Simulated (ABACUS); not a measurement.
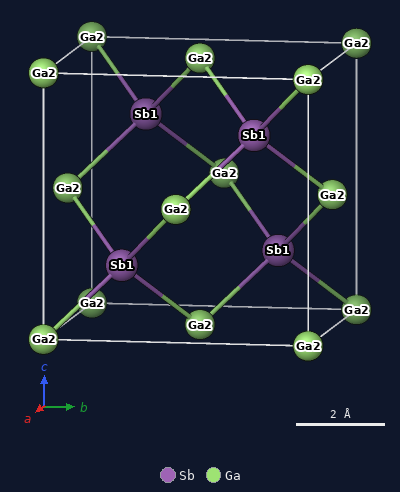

**Figure 1.** The structure as given in the input (ball-and-stick view of the cell 4 times as large as that of the calculation, set on its symmetry axes, seen slightly off an axis; atoms are numbered from 1 in the order of the input). Near neighbours in the crystal (not all of them lie inside the picture): Sb has 4 Ga at 2.67 Å; Ga has 4 Sb at 2.67 Å.

## Single-point calculation at one volume of an equation of state, with input and output: GaSb (part 1 of 2)

GaSb (F-43m, 2 atoms in the cell), computed with Kohn-Sham DFT of a periodic cell, PBE, SG15 ONCV 1.2 PBE, no spin polarisation (ABACUS 3.10.1).

The structure derives from an entry of the Crystallography Open Database. It belongs to a series of runs on one base structure; here: volume scaled by 1.02.

Input file
```
INPUT_PARAMETERS
suffix              GaSb
calculation         scf
basis_type          pw
pseudo_dir          ./
latname             fcc
symmetry            1
dft_functional      pbe
ecutwfc             81
pseudo_rcut         10
nspin               1
nbands              18
ks_solver           dav
smearing_method     fd
smearing_sigma      0.00367493
scf_thr             1e-08
scf_nmax            100
mixing_type         broyden
mixing_beta         0.7
cal_force           1
cal_stress          1
kpar                4
```

File STRU
```
ATOMIC_SPECIES
Sb 121.7600 Sb_ONCV_PBE-1.2.upf
Ga 69.7230 Ga_ONCV_PBE-1.2.upf

LATTICE_CONSTANT
11.6379118566

ATOMIC_POSITIONS
Direct

Sb
0.0
1
0.2500000000 0.2500000000 0.2500000000 1 1 1

Ga
0.0
1
0.0000000000 0.0000000000 0.0000000000 1 1 1
```

File KPT
```
K_POINTS
0
Gamma
6 6 6 0 0 0
```

Run on 4 threads of Intel Xeon (Granite Rapids), 16 GiB of memory available, shared host.

Run as:
```bash
OMP_NUM_THREADS=1 mpirun -np 4 abacus > log
```

Output
```
ABACUS v3.10.1

               Atomic-orbital Based Ab-initio Computation at UStc

 ------------------------------------------------------------------------------------

 READING GENERAL INFORMATION
                           global_out_dir = OUT.GaSb/
                           global_in_card = INPUT
                               pseudo_dir = ./
                              orbital_dir =
                                    DSIZE = 4
                                    GSIZE = 1

 READING UNITCELL INFORMATION
                                    ntype = 2
                  lattice constant (Bohr) = 11.6379
              lattice constant (Angstrom) = 6.15852

 READING ATOM TYPE 1
                               atom label = Sb
                      L=0, number of zeta = 1
                      L=1, number of zeta = 1
                      L=2, number of zeta = 1
             number of atom for this type = 1

 READING ATOM TYPE 2
                               atom label = Ga
                      L=0, number of zeta = 1
                      L=1, number of zeta = 1
                      L=2, number of zeta = 1
             number of atom for this type = 1

                        TOTAL ATOM NUMBER = 2
DIRECT COORDINATES
    atom                   x                   y                   z     mag                  vx                  vy                  vz
taud_Sb1            0.2500000000        0.2500000000        0.2500000000  0.0000        0.0000000000        0.0000000000        0.0000000000
taud_Ga1            0.0000000000        0.0000000000        0.0000000000  0.0000        0.0000000000        0.0000000000        0.0000000000

                          Volume (Bohr^3) = 394.063
                             Volume (A^3) = 58.394

 Lattice vectors: (Cartesian coordinate: in unit of a_0)
                 -0.5                  +0                +0.5
                   +0                +0.5                +0.5
                 -0.5                +0.5                  +0
 Reciprocal vectors: (Cartesian coordinate: in unit of 2 pi/a_0)
                   -1                  -1                  +1
                   +1                  +1                  +1
                   -1                  +1                  -1
 The esolver type has been set to : ksdft_pw

                PAO radial cut off (Bohr) = 10

 Read in pseudopotential file is Sb_ONCV_PBE-1.2.upf
                     pseudopotential type = NC
          exchange-correlation functional = PBE
                 nonlocal core correction = 0
                        valence electrons = 15
                                     lmax = 2
                           number of zeta = 0
                     number of projectors = 6
                           L of projector = 0
                           L of projector = 0
                           L of projector = 1
                           L of projector = 1
                           L of projector = 2
                           L of projector = 2
                PAO radial cut off (Bohr) = 10

 Read in pseudopotential file is Ga_ONCV_PBE-1.2.upf
                     pseudopotential type = NC
          exchange-correlation functional = PBE
                 nonlocal core correction = 0
                        valence electrons = 13
                                     lmax = 2
                           number of zeta = 0
                     number of projectors = 6
                           L of projector = 0
                           L of projector = 0
                           L of projector = 1
                           L of projector = 1
                           L of projector = 2
                           L of projector = 2
     initial pseudo atomic orbital number = 0

 SETUP THE ELECTRONS NUMBER
            electron number of element Sb = 15
      total electron number of element Sb = 15
            electron number of element Ga = 13
      total electron number of element Ga = 13
            AUTOSET number of electrons:  = 28
                           occupied bands = 14
                                   NBANDS = 18
                                   NLOCAL = 18

%%%%%%%%%%%%%%%%%%%%%%%%%%%%%%%%%%%%%%%%%%%%%%%%%%%%%%%%%%%%%%%%%%%%%%%%%%%%%%%%%%%%%%%%%%%%%%%%%%%%%%%%%%
 Warning: the number of valence electrons in pseudopotential > 5 for Sb: [Kr] 4d10 5s2 5p3
 Warning: the number of valence electrons in pseudopotential > 3 for Ga: [Ar] 3d10 4s2 4p1
 Pseudopotentials with additional electrons can yield (more) accurate outcomes, but may be less efficient.
 If you're confident that your chosen pseudopotential is appropriate, you can safely ignore this warning.
%%%%%%%%%%%%%%%%%%%%%%%%%%%%%%%%%%%%%%%%%%%%%%%%%%%%%%%%%%%%%%%%%%%%%%%%%%%%%%%%%%%%%%%%%%%%%%%%%%%%%%%%%%

 SETUP THE PLANE WAVE BASIS
 energy cutoff for charge/potential (unit:Ry) = 324
            fft grid for charge/potential = [ 48, 48, 48 ]
                        fft grid division = [ 1, 1, 1 ]
        big fft grid for charge/potential = [ 48, 48, 48 ]
                                     nbxx = 110592
                                     nrxx = 110592

 SETUP PLANE WAVES FOR CHARGE/POTENTIAL
                    number of plane waves = 38781
                         number of sticks = 1507

 PARALLEL PW FOR CHARGE/POTENTIAL
     PROC   COLUMNS(POT)             PW
        1           1507          38781
 --------------- sum -------------------
        1           1507          38781
                            number of |g| = 373
                                  max |g| = 1108
                                  min |g| = 0

----------- Double Check Mixing Parameters Begin ------------
mixing_type: broyden
mixing_beta: 0.7
mixing_gg0: 1
mixing_gg0_min: 0.1
mixing_ndim: 8
----------- Double Check Mixing Parameters End ------------

 LATTICE VECTORS: (CARTESIAN COORDINATE: IN UNIT OF A0)
                 -0.5                  +0                +0.5
                   +0                +0.5                +0.5
                 -0.5                +0.5                  +0
                       right hand lattice = 1
                                   NORM_A = 0.707107
                                   NORM_B = 0.707107
                                   NORM_C = 0.707107
                           ALPHA (DEGREE) = 60
                           BETA  (DEGREE) = 60
                           GAMMA (DEGREE) = 60

 The lattice vectors have been changed (STRU_SIMPLE.cif)

(for optimal symmetric configuration:)
                             BRAVAIS TYPE = 3
                     BRAVAIS LATTICE NAME = 03. Cubic F (face-centered)
                                    ibrav = 3
                                    IBRAV = 3
                                  BRAVAIS = FACE CENTERED CUBIC
                       LATTICE CONSTANT A = 1
Original cell was already a primitive cell.
                        ROTATION MATRICES = 48
              PURE POINT GROUP OPERATIONS = 24
                   SPACE GROUP OPERATIONS = 24
                                       C2 = 3
                                       C3 = 8
                                       C4 = 0
                                       C6 = 0
                                       S1 = 6
                                       S3 = 0
                                       S4 = 6
                                       S6 = 0
                              POINT GROUP = T_d
                                       C2 = 3
                                       C3 = 8
                                       C4 = 0
                                       C6 = 0
                                       S1 = 6
                                       S3 = 0
                                       S4 = 6
                                       S6 = 0
               POINT GROUP IN SPACE GROUP = T_d

 SETUP K-POINTS
                                    nspin = 1
                   Input type of k points = Monkhorst-Pack(Gamma)
                                   nkstot = 216
                       right hand lattice = 1
(for reciprocal lattice: )
                             BRAVAIS TYPE = 2
                     BRAVAIS LATTICE NAME = 02. Cubic I (body-centered)
                                    ibrav = 2
                       right hand lattice = 1
(for k-lattice: )
                             BRAVAIS TYPE = 2
                     BRAVAIS LATTICE NAME = 02. Cubic I (body-centered)
                                    ibrav = 2
                       right hand lattice = 1
                        ROTATION MATRICES = 48
                               nkstot_ibz = 16
K-POINTS REDUCTION ACCORDING TO SYMMETRY
     IBZ    DIRECT_X    DIRECT_Y    DIRECT_Z  WEIGHT  ibz2bz
       1  0.00000000  0.00000000  0.00000000  0.0046       0
       2  0.16666667  0.16666667  0.16666667  0.0370       1
       3  0.33333333  0.33333333  0.33333333  0.0370       2
       4  0.50000000  0.50000000  0.50000000  0.0185       3
       5  0.16666667  0.16666667  0.00000000  0.0278       7
       6  0.33333333  0.33333333  0.16666667  0.1111       8
       7  0.50000000  0.50000000  0.33333333  0.1111       9
       8  0.50000000  0.33333333  0.33333333  0.1111      10
       9  0.33333333  0.16666667  0.16666667  0.0556      11
      10  0.33333333  0.33333333  0.00000000  0.0278      14
      11  0.50000000  0.50000000  0.16666667  0.1111      15
      12 -0.33333333  0.33333333  0.33333333  0.0556      16
      13  0.50000000  0.50000000  0.00000000  0.0139      21
      14  0.50000000  0.33333333  0.16666667  0.1111      51
      15  0.50000000  0.33333333 -0.33333333  0.1111      52
      16  0.50000000  0.33333333 -0.16666667  0.0556      58

                               nkstot now = 16
[... K-POINTS DIRECT COORDINATES: 16 rows ...]

           k-point number in this process = 4
       minimum distributed K point number = 4
[... stars of the k points ...]

[... K-POINTS CARTESIAN COORDINATES: 4 rows ...]

[... K-POINTS DIRECT COORDINATES: 4 rows ...]

 SETUP PLANE WAVES FOR WAVE FUNCTIONS
     energy cutoff for wavefunc (unit:Ry) = 81
              fft grid for wave functions = [ 48, 48, 48 ]
                    number of plane waves = 5673
                         number of sticks = 421

 PARALLEL PW FOR WAVE FUNCTIONS
     PROC   COLUMNS(POT)             PW
        1            421           5673
 --------------- sum -------------------
        1            421           5673

 SETUP NONLOCAL PSEUDOPOTENTIALS IN PLANE WAVE BASIS
 Sb non-local projectors:
 projector 1 L=0
 projector 2 L=0
 projector 3 L=1
 projector 4 L=1
 projector 5 L=2
 projector 6 L=2
 Ga non-local projectors:
 projector 1 L=0
 projector 2 L=0
 projector 3 L=1
 projector 4 L=1
 projector 5 L=2
 projector 6 L=2
      TOTAL NUMBER OF NONLOCAL PROJECTORS = 36

 Init Non-Local PseudoPotential table :
 Init Non-Local-Pseudopotential done.

                                     npwx = 4909

 -------------------------------------------
 SELF-CONSISTENT
 -------------------------------------------
                                 init_chg = atomic

 PW ALGORITHM --------------- ION=   1  ELEC=   1--------------------------------

 Notice: Threshold on eigenvalues was too large.
 hsover_error=0.28 > DRHO=0.0421116
 Origin diag ethr = 0.01
 New diag ethr = 0.000150399

 Density error is 0.0392918960129
                          Error Threshold = 0.000150398620191
----------------------------------------------------------
     Energy           Rydberg                 eV
```
